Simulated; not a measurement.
# Formation energy and levels of the substitutional impurity Sb_Mg in MgF2 (P4_2/mnm)

Aim: at which Fermi levels does Sb_Mg in MgF2 (P4_2/mnm) change its charge? The model is a cell of 72 host atoms with 1 Mg taken out and 1 Sb put in.

Calculated with an electronic-structure code; place-levels on PBEsol runs: charge-transition levels and formation energies with image-charge correction and potential alignment at the atomic sites; PAW set soft_1.

## 1. Starting point

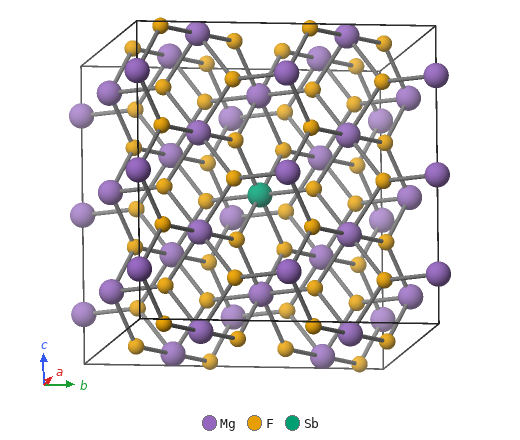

Start, viewed slightly off an axis; magnesium purple, fluorine orange, antimony teal. Some periodic images of atoms are drawn too.

The cell holds 72 atoms: 23 Mg, 48 F and 1 Sb. Cell: a = 9.279 Å, b = 9.279 Å, c = 9.191 Å, α = 90.0°, β = 90.0°, γ = 90.0°. It derives from MgF2 (space group P4_2/mnm). Nearest the centre at fractional (0.500, 0.500, 0.667): Sb68 at 0.00 Å, F15 at 1.99 Å, F71 at 1.99 Å, F28 at 2.00 Å, F54 at 2.00 Å, F34 at 2.00 Å, F48 at 2.00 Å, Mg62 at 3.06 Å.

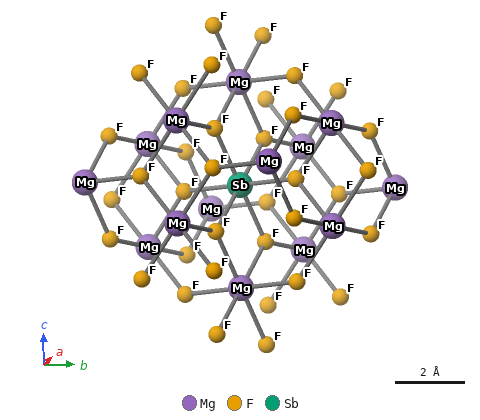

The atoms within 5 Å of the centre.

Coordinates:

```xyz
72
Lattice="9.2787 0.0000 0.0000 0.0000 9.2787 0.0000 0.0000 0.0000 9.1909" Properties=species:S:1:pos:R:3 pbc="T T T"
Mg    2.3197    2.3197    1.5318
Mg    0.0000    0.0000    0.0000
F     3.2315    3.2315    0.0000
F     3.7276    0.9118    1.5318
F     1.4079    1.4079    0.0000
F     0.9118    3.7276    1.5318
Mg    2.3197    2.3197    4.5955
Mg    0.0000    0.0000    3.0636
F     3.2315    3.2315    3.0636
F     3.7276    0.9118    4.5955
F     1.4079    1.4079    3.0636
F     0.9118    3.7276    4.5955
Mg    2.3197    2.3197    7.6591
Mg    0.0000    0.0000    6.1273
F     3.2315    3.2315    6.1273
F     3.7276    0.9118    7.6591
F     1.4079    1.4079    6.1273
F     0.9118    3.7276    7.6591
Mg    2.3197    6.9591    1.5318
Mg    0.0000    4.6394    0.0000
F     3.2315    7.8709    0.0000
F     3.7276    5.5512    1.5318
F     1.4079    6.0472    0.0000
F     0.9118    8.3669    1.5318
Mg    2.3197    6.9591    4.5955
Mg    0.0000    4.6394    3.0636
F     3.2315    7.8709    3.0636
F     3.7276    5.5512    4.5955
F     1.4079    6.0472    3.0636
F     0.9118    8.3669    4.5955
Mg    2.3197    6.9591    7.6591
Mg    0.0000    4.6394    6.1273
F     3.2315    7.8709    6.1273
F     3.7276    5.5512    7.6591
F     1.4079    6.0472    6.1273
F     0.9118    8.3669    7.6591
Mg    6.9591    2.3197    1.5318
Mg    4.6394    0.0000    0.0000
F     7.8709    3.2315    0.0000
F     8.3669    0.9118    1.5318
F     6.0472    1.4079    0.0000
F     5.5512    3.7276    1.5318
Mg    6.9591    2.3197    4.5955
Mg    4.6394    0.0000    3.0636
F     7.8709    3.2315    3.0636
F     8.3669    0.9118    4.5955
F     6.0472    1.4079    3.0636
F     5.5512    3.7276    4.5955
Mg    6.9591    2.3197    7.6591
Mg    4.6394    0.0000    6.1273
F     7.8709    3.2315    6.1273
F     8.3669    0.9118    7.6591
F     6.0472    1.4079    6.1273
F     5.5512    3.7276    7.6591
Mg    6.9591    6.9591    1.5318
Mg    4.6394    4.6394    0.0000
F     7.8709    7.8709    0.0000
F     8.3669    5.5512    1.5318
F     6.0472    6.0472    0.0000
F     5.5512    8.3669    1.5318
Mg    6.9591    6.9591    4.5955
Mg    4.6394    4.6394    3.0636
F     7.8709    7.8709    3.0636
F     8.3669    5.5512    4.5955
F     6.0472    6.0472    3.0636
F     5.5512    8.3669    4.5955
Mg    6.9591    6.9591    7.6591
Sb    4.6394    4.6394    6.1273
F     7.8709    7.8709    6.1273
F     8.3669    5.5512    7.6591
F     6.0472    6.0472    6.1273
F     5.5512    8.3669    7.6591
```

Known beforehand: the electronic dielectric constant, (2.03, 2.03, 2.06), and the static one, (5.73, 5.73, 4.84), from a response run on this crystal (DFPT, PBEsol) at that run's own cell.

The cell's shortest repeat is 9.2 Å.

## 2. The runs of each charge state

A transition level is the Fermi level at which two charge states cost the same, so each charge needs its own total energy, at its own relaxed structure.

Random displacements of about 0.05 Å break the site symmetry at the start, so that the relaxation can reach a distorted minimum if there is one. Forces are taken at one point at (¼, ¼, ¼). The cell holds 1 electron more than the neutral one, with a uniform background that keeps it neutral on the whole.

The sampling was tested on the host first: at the k-points planned (1x1x1 shifted 0.25 0.25 0.25) its energy lies 0.000 eV an atom from the dense-mesh value, under the bound of 0.02 eV set for this test; that bounds the host's error, not the defect's.

One state's input; the others differ in charge, spin, start and seed, and in occupations where the table says so.

qm1.relax/input.yaml reads:

```yaml
crystal:
  lattice:
    - [4.63936861, 0.0, 0.0]
    - [0.0, 4.63936861, 0.0]
    - [0.0, 0.0, 3.06364118]
  atoms:
    - { symbol: Mg, position: [0.5, 0.5, 0.5] }
    - { symbol: Mg, position: [0.0, 0.0, 0.0] }
    - { symbol: F, position: [0.69653738, 0.69653738, 0.0] }
    - { symbol: F, position: [0.80346262, 0.19653738, 0.5] }
    - { symbol: F, position: [0.30346262, 0.30346262, 0.0] }
    - { symbol: F, position: [0.19653738, 0.80346262, 0.5] }
  supercell: [2, 2, 3]
  defects: [{ substitution: { at: 67, symbol: Sb } }]
total_charge: -1
basis:
  ecutwfc: 420
  xc_grid: 2
hamiltonian:
  xc: pbesol
  pseudopotentials: { kind: paw, paw: { folder: soft_1 }, xc_functional: pbe }
kpoints:
  mp_grid: { grid: [1, 1, 1], shift: [0.25, 0.25, 0.25] }
scf:
  occupations: { method: fixed }
  max_iter: 100
output:
  forces: true
  charged_corrections: { epsilon: [2.03, 2.03, 2.06], static_epsilon: [5.73, 5.73, 4.84] }
relax:
  f_tol: 0.02
  max_steps: 80
  random_displacement: { amplitude: 0.05, seed: 6548 }
checkpoint:
  write: "../qm1.relax.run"
  compress: false
  write_wavefunctions: true
  write_every: 100000
```

Launch:

```
$ dft run input.yaml --threads 4 --pin off --max-ram 15073MiB --backend cpu --events-out ev --progress --plain --runs-dir out
```

Defect states can disperse in a cell of this size, so the energy is taken again at a 2×2×2 shifted mesh, on the relaxed structure.

The run of this state that the levels use, under PBEsol:

qm1.point/input.yaml reads:

```yaml
crystal:
  checkpoint: "../qm1.relax.run"
  host: checkpoint
total_charge: -1
basis:
  ecutwfc: 420
  xc_grid: 2
hamiltonian:
  xc: pbesol
  pseudopotentials: { kind: paw, paw: { folder: soft_1 }, xc_functional: pbe }
kpoints:
  mp_grid: { grid: [2, 2, 2], shift: [0.5, 0.5, 0.5] }
scf:
  occupations: { method: fermi_dirac, width: 0.01 }
  max_iter: 100
output:
  forces: true
  eigenvalues: true
  charged_corrections:
    epsilon: [2.03, 2.03, 2.06]
    static_epsilon: [5.73, 5.73, 4.84]
    defect_position: [0.5, 0.5, 0.666667]
  eigenstates: { localisation: true }
  populations: true
  band_densities: [{ bands: [v1, v1] }, { bands: [c1, c1] }]
  write_density: true
  write_potential: true
  volumetric_format: npy
checkpoint:
  read: "../qm1.relax.run"
  write: "../qm1.point.run"
  compress: false
  write_wavefunctions: false
  write_every: 100000
```

Relaxations under PBEsol at one point at (¼, ¼, ¼); times on 4 threads of Arm Neoverse V1, shared host:

| charge | moment (μB) | occupations | outcome | steps | largest displacement against the far atoms (Å) | time |
| --- | --- | --- | --- | --- | --- | --- |
| −1 | 0 | fixed | converged | 16 | 0.68 | 4.6 min |
| 0 | 1 | fixed | converged | 18 | 0.51 | 9.4 min |
| +1 | 0 | fixed | converged | 6 | 0.33 | 90 s |
| +2 | 1 | fixed | converged | 5 | 0.14 | 2.6 min |

Single points under PBEsol at a 2×2×2 shifted mesh; times on 4 threads of Arm Neoverse V1, shared host:

| charge | moment (μB) | occupations | outcome | time |
| --- | --- | --- | --- | --- |
| −1 | 0 | fermi-dirac | converged | 98 s |
| 0 | 1 | fermi-dirac | converged | 3.4 min |
| +1 | 0 | fermi-dirac | converged | 94 s |
| +2 | 1 | fermi-dirac | converged | 3.4 min |

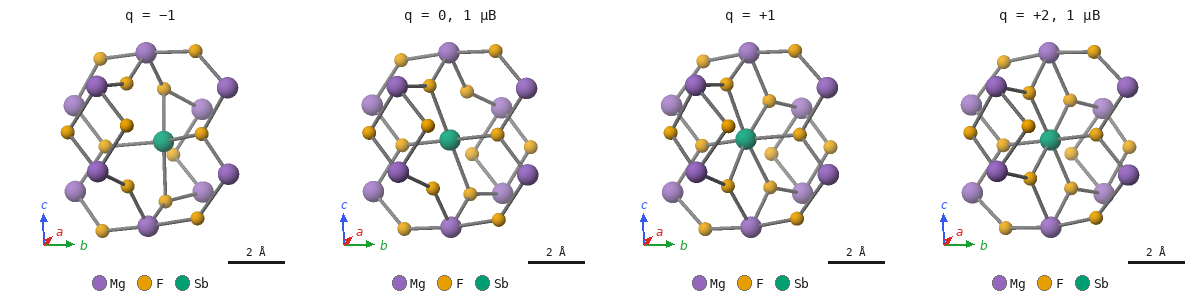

The structures near the centre after relaxation with PBEsol, by charge.

Distances (Å) from Sb68 to the nearest atoms after relaxation with PBEsol:

| charge | moment (μB) | 1. | 2. | 3. | 4. | 5. | 6. |
| --- | --- | --- | --- | --- | --- | --- | --- |
| −1 | 0 | F 2.21 | F 2.22 | F 2.23 | F 2.32 | F 2.83 | F 2.83 |
| 0 | 1 | F 2.19 | F 2.19 | F 2.25 | F 2.25 | F 2.45 | F 2.45 |
| +1 | 0 | F 2.14 | F 2.14 | F 2.16 | F 2.16 | F 2.20 | F 2.20 |
| +2 | 1 | F 2.03 | F 2.03 | F 2.04 | F 2.04 | F 2.05 | F 2.05 |

## 3. Placing the levels, PBEsol

A charged cell interacts with its images and the background, and its potential has another zero than the host's. place-levels removes the first by a point-charge model, screened by the static dielectric constant since the ions have relaxed around the charge, and the second by comparing potentials at atoms far from the defect.

The host is a run of the defect-free crystal in the same cutoffs, grids and k-points, so that basis and sampling errors cancel in part in the differences. Its band edges come from a run of the primitive cell that searches the zone for them. The host is run in a cell of 18 atoms on a matching mesh. Chemical potentials are energies per atom of Mg (hcp) and Sb (A7 rhombohedral), run with the same functional and cutoff.

levels.point.yaml reads:

```yaml
host:
  run: host.point.run
  levels_from: { run: edges.point.run }
states: [qm1.point.run, q0_M1.point.run, qp1.point.run, qp2_M1.point.run]
geometry_from:
  qm1.point.run: qm1.relax.run
  q0_M1.point.run: q0_M1.relax.run
  qp1.point.run: qp1.relax.run
  qp2_M1.point.run: qp2_M1.relax.run
  host.point.run: host.relax.run
chemical_potentials:
  Mg:
    energy: -1912.054729
    dataset: "<sha256 of the dataset>"
  Sb:
    energy: -6408.164209
    dataset: <sha256 of the dataset>
epsilon: [2.03, 2.03, 2.06]
static_epsilon: [5.73, 5.73, 4.84]
vertical:
  - { from: qm1.point.run, to: qm1.point_neutral.run }
  - { from: qp1.point.run, to: qp1.point_neutral.run }
  - { from: qp2_M1.point.run, to: qp2_M1.point_neutral.run }
```

Launch:

```
$ dft place-levels levels.point.yaml -- --threads 4 --pin off --max-ram 15073MiB
```

Numbers of over 12 decimals in the logs are rounded to 6 here.

Output:

```text
[... repeated set-up lines and file paths are left out, and long positions are rounded to six places ...]
(+2/+1) 0.561 eV above the valence edge, 6.326 eV under the conduction edge
(+1/0) 5.336 eV above the valence edge, 1.551 eV under the conduction edge
(0/-1) 6.321 eV above the valence edge, 0.566 eV under the conduction edge
formation energy of charge +2: +1.947 eV with the Fermi level at the valence edge
formation energy of charge +1: +2.509 eV with the Fermi level at the valence edge
formation energy of charge 0: +7.845 eV with the Fermi level at the valence edge
formation energy of charge -1: +14.166 eV with the Fermi level at the valence edge
vertical -1 to 0: no energy, since no alignment is typed
  the change from vertical[0].from (qm1.point.run) to vertical[0].to (qm1.point_neutral.run): by its potential at epsilon [2.03, 2.03, 2.06] it stands at 0.446 0.578 0.667, with an rms radius of about 1.9 Å (1.1 1.3 0.9 Å across the planes of the cell's [...]
vertical +1 to 0: no energy, since no alignment is typed
  the change from vertical[1].from (qp1.point.run) to vertical[1].to (qp1.point_neutral.run): by its potential at epsilon [2.03, 2.03, 2.06] it stands at 0.503 0.497 0.667, with an rms radius of about 2.7 Å (1.6 1.6 1.4 Å across the planes of the cell's [...]
vertical +2 to 0: no energy, since no alignment is typed
  the change from vertical[2].from (qp2_M1.point.run) to vertical[2].to (qp2_M1.point_neutral.run): by its potential at epsilon [2.03, 2.03, 2.06] it stands at 0.498 0.502 0.667, with an rms radius of about 3.7 Å (2.2 2.2 2.1 Å across the planes of the cell's [...]
  edges by pbesol of host.levels_from (edges.point.run), its mesh sampled to repeats of 27.57 Å (the valence edge +0.099 eV and the conduction edge -0.585 eV from those of the host's own run), gap 6.887 eV; the host is sampled to repeats of 26.12 Å
  the defect's cells are sampled to repeats of 26.12 Å, like sampling
  charge +2: -88929.3442 eV with its correction of +2.124 eV, at epsilon [5.73, 5.73, 4.84], aligned at sites: +0.2479 eV, mean over 37 atomic sites at or beyond 4.60 Å from the defect at [0.5000, 0.5000, 0.6667], with +0.000000 for the charge's moments and [...]
  charge +1: -88926.5778 eV with its correction of +0.695 eV, at epsilon [5.73, 5.73, 4.84], aligned at sites: +0.2879 eV, mean over 37 atomic sites at or beyond 4.60 Å from the defect at [0.5000, 0.5000, 0.6667], with +0.000000 for the charge's moments and [...]
  charge 0: +0.000 eV for its dipole among its images, +0.000 omitted
  charge -1: -88910.5101 eV with its correction of +0.085 eV, at epsilon [5.73, 5.73, 4.84], aligned at sites: +0.3217 eV, mean over 37 atomic sites at or beyond 4.60 Å from the defect at [0.5000, 0.5000, 0.6667], with -0.045446 for the charge's moments and [...]
  of states[3] (qp2_M1.point.run): it parts from the run at its places by a charge that spreads by about 2.2 Å along one vector (1.6 Å or more is wide), by its potential at epsilon [2.03, 2.03, 2.06], taken for that of held ions (one typed too small widens [...]
  of states[2] (qp1.point.run): its alignment with the host at atomic sites is doubtful: the mean over the far sites moves by +0.0765 eV from their farther parts to their nearer, more than 0.05 eV. [...]
  of states[1] (q0_M1.point.run): its alignment with the host at atomic sites is doubtful: the mean over the far sites moves by +0.0645 eV from their farther parts to their nearer, more than 0.05 eV. [...]
  of states[0] (qm1.point.run): its alignment with the host at atomic sites is doubtful: the mean over the far sites moves by +0.0624 eV from their farther parts to their nearer, more than 0.05 eV. [...]
  of vertical[0].from (qm1.point.run): its displacements don't fall off away from the defect: farther atoms stand 0.041 Å off the host's places. [...]
  of vertical[0].to (qm1.point_neutral.run): its displacements don't fall off away from the defect: farther atoms stand 0.041 Å off the host's places. [...]
  of vertical[1].from (qp1.point.run): its displacements don't fall off away from the defect: farther atoms stand 0.031 Å off the host's places. [...]
  of vertical[1].to (qp1.point_neutral.run): its displacements don't fall off away from the defect: farther atoms stand 0.031 Å off the host's places. [...]
  of vertical[2].from (qp2_M1.point.run): its displacements don't fall off away from the defect: farther atoms stand 0.036 Å off the host's places. [...]
  of vertical[2].to (qp2_M1.point_neutral.run): its displacements don't fall off away from the defect: farther atoms stand 0.036 Å off the host's places. [...]
```

Elapsed: 0.53 s, on 4 threads of Arm Neoverse V1, shared host.

[end of part 1 of 2]

[Logs are printed without paths, hosts, clocks, repeated set-up lines and the standing remarks that a program may print on its own settings, such as how far it seeks lower states.]

[Hosts, paths, dates, database ids (printed as entryN), source tags and the programs' standing remarks are cut or masked in the printed files.]

[Where a table of states has a column of steps, it counts the stored structures, which are thinned; the runs took as many ionic steps or more.]

[A defect's name tells the site on which it was built; relaxed atoms can leave that site.]

[For some hosts the program warned that the k-mesh of the response run may be too coarse for force constants and the static dielectric constant; such warnings are not shown here.]
